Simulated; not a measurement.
**Single-point calculation, with input and output: GaP**

System: GaP (4 atoms in the cell).
Method: DFT LDA, scalar-relativistic, plane waves, PAW, no spin polarisation.

The structure derives from an entry of the Crystallography Open Database. It belongs to a series of runs on one base structure; here: mode 4 (104.4 1/cm) frozen in, largest displacement +0.045 A. Figures and captions count atoms from 1; the log counts them from 0 in places.

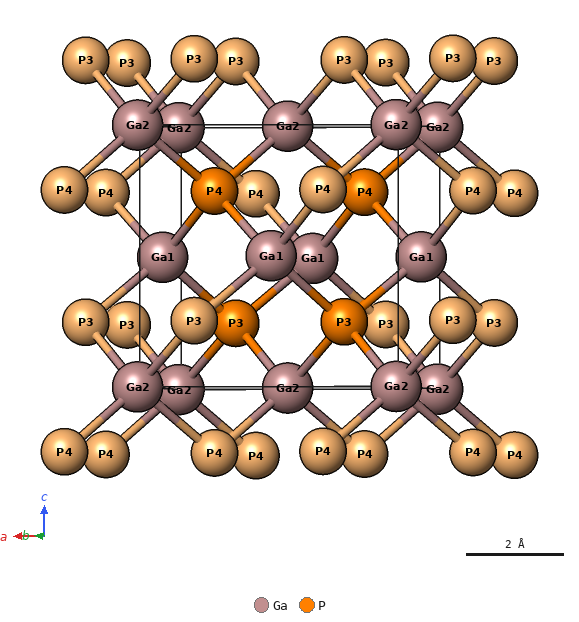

The input geometry (ball-and-stick view of the cell 2 times as large as that of the calculation, set on its symmetry axes, seen at an oblique angle; neighbours outside the cell are drawn fainter; atoms are numbered from 1 in the order of the input). An atom can appear more than once, as a periodic image.

The input
```yaml
crystal:
  lattice:
    - [0.0, -2.72525, -2.72525]
    - [0.0, 2.72525, -2.72525]
    - [5.4505, 0.0, 0.0]
  atoms:
    - { symbol: Ga, position: [0.4917438767, 0.5082561233, 0.5] }
    - { symbol: Ga, position: [0.0082561233, -0.0082561233, 0.0] }
    - { symbol: P, position: [-0.0060736958, 0.4939263042, 0.25] }
    - { symbol: P, position: [0.5060736958, 0.0060736958, 0.75] }
basis:
  ecutwfc: 420
kpoints:
  mp_grid: { grid: [8, 8, 6] }
hamiltonian:
  xc: lda
scf:
  occupations: { method: gaussian, width: 0.05 }
output:
  forces: true
  stress: true
  eigenvalues: true
  write_density: true
  write_potential: true
  elf: true
  volumetric_format: npy
```

Launch command:
```bash
dft run input.yaml --threads 2 --pin off --max-ram 5120MiB --backend cpu --events-out ev --progress --plain --runs-dir out
```

The program's output
```
Engine: dft, x86_64-unknown-linux-gnu
Pseudopotentials: kind: paw
Pseudopotential: Ga, paw, valence charge 13, recommended cutoff 420 eV (normal), Ga.paw
Pseudopotential: P, paw, valence charge 5, recommended cutoff 420 eV (normal), P.paw
Functional definition: SPW92
  exchange = slater_x
  correlation = pw_c
Crystal: 4 atoms, lattice volume = 80.962 Å³
Basis set: ecut = 420 eV, 1539 PW (Γ)
Bands: 22, of which v1, the nominal top of the filled ones, is band 18 counted from 1 (17 counted from 0)
Symmetry: 4 space group operations
Space group: C2221 (ITA 20), of the structure as read, at distance tolerance 4.3e-5 Å
k-points: 84 of 384 (time reversal used)
Non-local potential: Ga, projectors of the file, l = 0: 2, l = 1: 2, l = 2: 3, l = 3: 1
Non-local potential: P, projectors of the file, l = 0: 2, l = 1: 2, l = 2: 2
PAW form: soft (Blöchl's): semilocal exchange-correlation on the pseudo side does not see the compensation charge
PAW frozen core: Ga, regenerated for the run's functional, and the local potential with it (the file was generated under x = pbe(κ = 0.804, μ = 0.2195149727645171), c = pbe(β = 0.06672455060314922))
PAW frozen core: P, regenerated for the run's functional, and the local potential with it (the file was generated under x = pbe(κ = 0.804, μ = 0.2195149727645171), c = pbe(β = 0.06672455060314922))
PAW one-centre angular grid: Ga, 590 points (default); XC on 64 Gauss nodes
PAW one-centre angular grid: P, 110 points (default); XC on 64 Gauss nodes
Initial density: superposition of atomic densities (neutral atoms: chi_scale 0, normalization atom), corrected by the library's trained network
Initial wavefunctions: pseudopotential atomic-orbital guess
Functional: x = slater, c = lda
SCF iter   1: F=—  HF=-8867.518692 eV  |F-HF|=—  |Δ(HF+E_count)|=         —  Δρ=6.57e-3  dr2=3.50e-2  ethr=1.77e-3  ⟨swp⟩=6.5  Hψ=9402  notcnv=0
preconditioner: auto → Resta (q_TF=auto, 2.384 Å⁻¹)  ε∞=4.2  [insulator: Δε(μ)=1.387 eV  Ē_g=13.909 eV  σ=0.050 eV  W_gap=1.00  n_scr=20 (ndim 8)  ℏωp=24.8 eV  f_vac=0.013  D(μ)=0.00/eV (n_scr^D=0)  ε∞_Penn≈4.2]
SCF iter   2: F=—  HF=-8867.506680 eV  |F-HF|=—  |Δ(HF+E_count)|=   1.20e-2  Δρ=3.47e-3  dr2=7.14e-3  ethr=9.72e-5  ⟨swp⟩=2.0  Hψ=3023  notcnv=0
SCF iter   3: F=—  HF=-8867.505226 eV  |F-HF|=—  |Δ(HF+E_count)|=   1.45e-3  Δρ=9.10e-4  dr2=5.64e-4  ethr=1.98e-5  ⟨swp⟩=2.1  Hψ=3308  notcnv=0
SCF iter   4: F=—  HF=-8867.504830 eV  |F-HF|=—  |Δ(HF+E_count)|=   3.96e-4  Δρ=3.34e-4  dr2=9.48e-5  ethr=1.57e-6  ⟨swp⟩=2.0  Hψ=3368  notcnv=0
SCF iter   5: F=—  HF=-8867.504839 eV  |F-HF|=—  |Δ(HF+E_count)|=   9.05e-6  Δρ=8.84e-5  dr2=9.66e-6  ethr=2.63e-7  ⟨swp⟩=1.1  Hψ=1859  notcnv=0
SCF iter   6: F=—  HF=-8867.504840 eV  |F-HF|=—  |Δ(HF+E_count)|=   1.47e-6  Δρ=2.11e-5  dr2=2.98e-7  ethr=2.68e-8  ⟨swp⟩=2.0  Hψ=3328  notcnv=0
SCF iter   7: F=-8867.504840 eV  HF=-8867.504840 eV  |F-HF|=5.66e-9  |Δ(HF+E_count)|=   9.69e-8  Δρ=2.77e-6  dr2=5.54e-9  ethr=2.78e-10  ⟨swp⟩=10.7  Hψ=13836  notcnv=0
SCF 1 converged in 7 iterations: F = -8867.504840 eV  dr2 = 5.54e-9
  greatest PAW one-centre occupation: 0.994 electrons in one spin orbital (limit 2), on the Ga atom at site 0 (counted from 0), in its partial waves of l = 2
SCF converged after 7 iterations
Free energy (F): -8867.504840 eV
Harris-Foulkes:  -8867.504840 eV  (|F-HF|=5.66e-9)
Internal energy: -8867.504840 eV  (E = F + TS)
E sigma→0 (E₀):  -8867.504840 eV
Fermi energy:    7.563363 eV
--- Per-component energies (eV) ---
  E_band       = -128.873576
  E_kinetic    = 373.221044
  E_local      = -4411.487256  (includes V_loc(G=0)·N_el)
  E_nonlocal   = 923.979268
  E_hartree    = 2034.633030
  E_xc         = -260.177675
  E_vxc        = -239.240974  (∫ρ·V_xc dr)
  E_paw        = -4905.911543  (= ΣΔE_a)
  E_vpaw       = -844.615330  (= ΣTr[D̂ρ^β])
  E_aug_tail   = -0.000235  (compensation charges beyond the density's cutoff)
  E_ewald      = -2625.453136
  E_core_change = 3.691663  (= ΣΔE_core)
  E_smearing   = -0.000000  (= −TS)
  E_closure    = -0.000000  (closes the sum)
  Σ components = -8867.504840   (vs F -8867.504840, Δ=0.00e0)
--- Forces (eV/Å), atoms counted from 1 ---
  atom   1  Ga     0.00000000    -0.12549903     0.00000000
  atom   2  Ga     0.00000000     0.12549903     0.00000000
  atom   3  P      0.00000000     0.00000000    -0.04155372
  atom   4  P      0.00000000     0.00000000     0.04155372
  max |Σ_I F_I| component: 0.00e0 eV/Å
--- Stress (GPa, compression-positive) ---
       -2.789848       0.000000       0.000000
        0.000000      -2.770723       0.000000
        0.000000       0.000000      -2.763336
  P = ⅓ Tr σ = -2.7746 GPa (-27.746 kbar)
--- Band table (eV; the first three rows and the last of 84) ---
  k-point 0: bands = ["-7.9531", "-7.8414", "-7.8411", "-7.8410", "-7.7789", "-7.7776", "-7.7763", "-7.7433", "-7.7430", "-7.7217", "-5.6769", "-2.6788", "-0.0068", "4.1308", "4.1378", "6.8350", "6.8366", "6.8418", "8.3329", "8.4446", "8.5281", "10.6260"]
  k-point 1: bands = ["-7.9471", "-7.8511", "-7.8373", "-7.8370", "-7.7819", "-7.7809", "-7.7761", "-7.7451", "-7.7415", "-7.7231", "-5.5564", "-3.1155", "0.5619", "4.2479", "4.2546", "5.9261", "6.5039", "6.5064", "8.2860", "8.8805", "9.2928", "10.3120"]
  k-point 2: bands = ["-7.9302", "-7.8758", "-7.8259", "-7.8255", "-7.7938", "-7.7933", "-7.7687", "-7.7505", "-7.7376", "-7.7270", "-5.2029", "-3.9046", "1.7399", "4.5134", "4.5932", "4.6079", "5.8223", "5.8249", "8.4549", "9.4938", "9.5990", "10.4656"]
  k-point 83: bands = ["-7.9342", "-7.9342", "-7.8040", "-7.8040", "-7.7817", "-7.7817", "-7.7583", "-7.7583", "-7.7345", "-7.7345", "-2.5833", "-2.5833", "0.1991", "0.1991", "3.2197", "3.2197", "3.3681", "3.3681", "11.3661", "11.3661", "11.6601", "11.6601"]
```

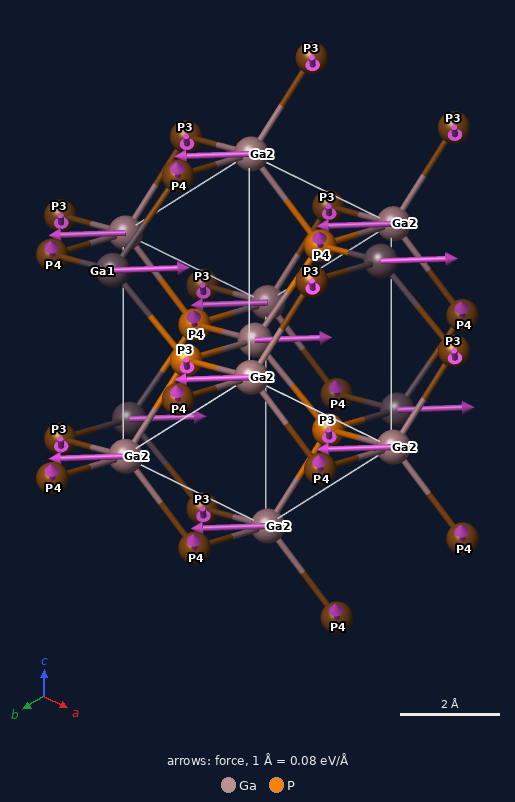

Forces on the atoms as pink arrows (ball-and-stick view of the cell of the calculation, seen at an oblique angle; neighbours outside the cell are drawn fainter; atoms are numbered from 1 in the order of the input). The largest act on Ga1, Ga2 (0.13 eV/Å); P3, P4 (0.04 eV/Å). The geometry is not a stationary point of this energy.

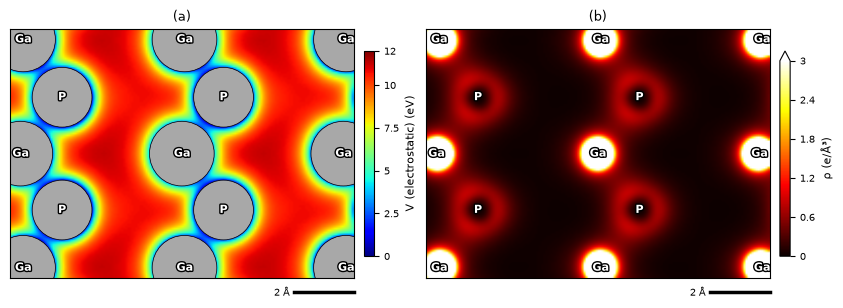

(a) electrostatic potential (local pseudopotential plus Hartree) felt by an electron; (b) valence pseudo-density on the (011) plane of the conventional cell. Grey discs, where drawn, cover atomic cores. The section cuts through Ga and P sites. Ga–P (2.37 Å): the density is about 0.54 e/Å³ at the midpoint. Away from the nuclei the density in this plane falls to 0.01 e/Å³ at its lowest. Outside the cores the potential energy rises away from the atoms and is highest about 2.4 Å from the nearest atoms; outside the discs it spans about 10 eV, and its zero is arbitrary. The fields are those of the smooth PAW valence density.

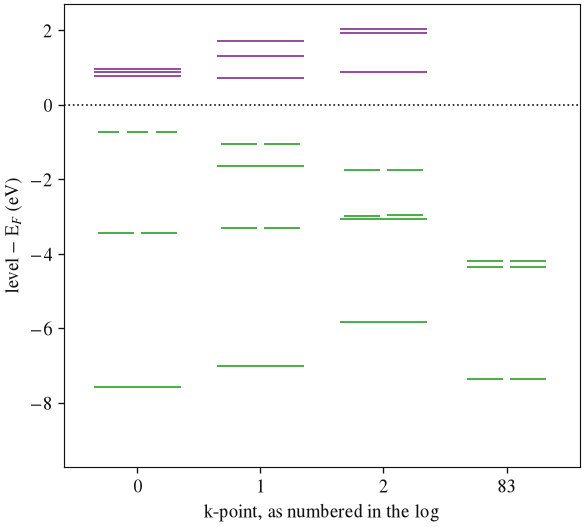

Kohn–Sham levels near the Fermi level (dotted) at the few k-points that the log prints; levels within 0.02 eV of each other stand side by side. Among these points the highest filled and lowest empty levels are 1.44 eV apart, which is the gap on the mesh.

Summary

```csv
quantity,value
outcome,converged
space group (tolerance 0.01 Å),C222₁ (20)
electrons treated,36
free energy,−8867.5048 eV
Fermi energy,7.563 eV
gap on the k-point mesh,1.44 eV
pressure,−2.77 GPa
largest force (length of the vector),0.125 eV/Å
hardware,"2 threads of Intel Xeon (Granite Rapids), 192 GiB of memory available, shared host"
wall time,4.3 s (CPU time 8.2 s)
peak memory,0.44 GiB
```
